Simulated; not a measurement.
# Tl₂TeO₆ seen along its three axes

Tl₂TeO₆ in the trigonal space group P321, with a = 9.140 Å and c = 5.019 Å. This is the relaxed structure, by r²SCAN.

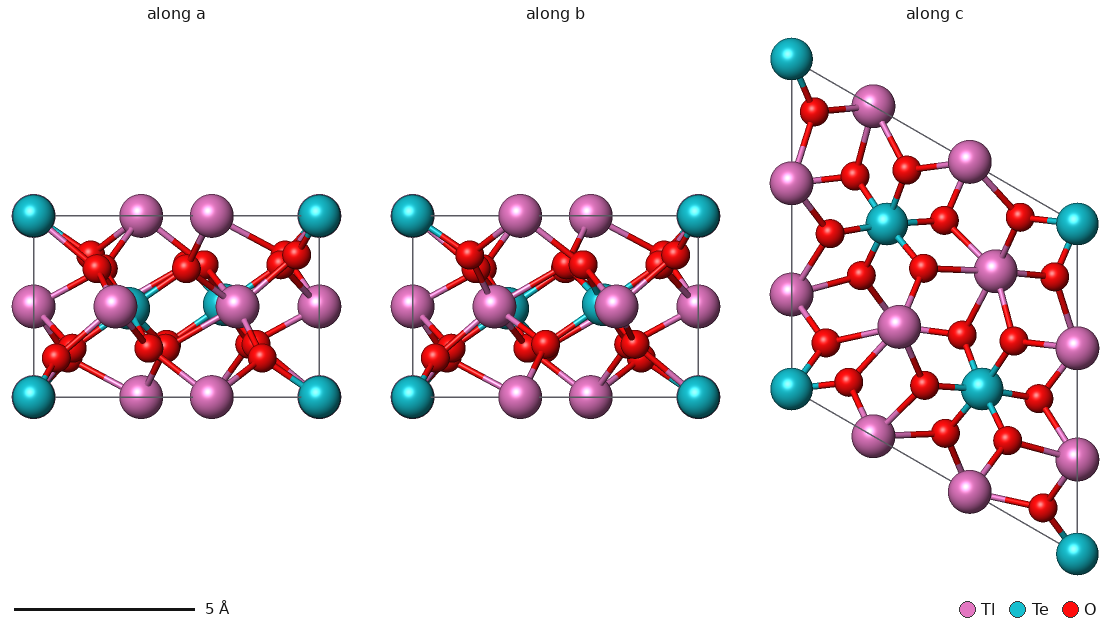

Down c the outline of the cell is a rhombus with angles of 60° and 120°, 9.14 Å on a side. The other two views show the cell's height c = 5.02 Å.

Atoms that lie behind one another merge in such a view: the 43 balls drawn show at 32 places down a, 32 places down b and 34 places down c.

The structure is taken as given: this run doesn't tell whether it is the form that the compound takes at room conditions.

Measured cost: 11 min on 4 threads of Arm Neoverse N1, shared host (cell relaxation, r2SCAN, Tl2TeO6, 27 atoms, k-mesh 5×5×8, cutoff 500 eV).
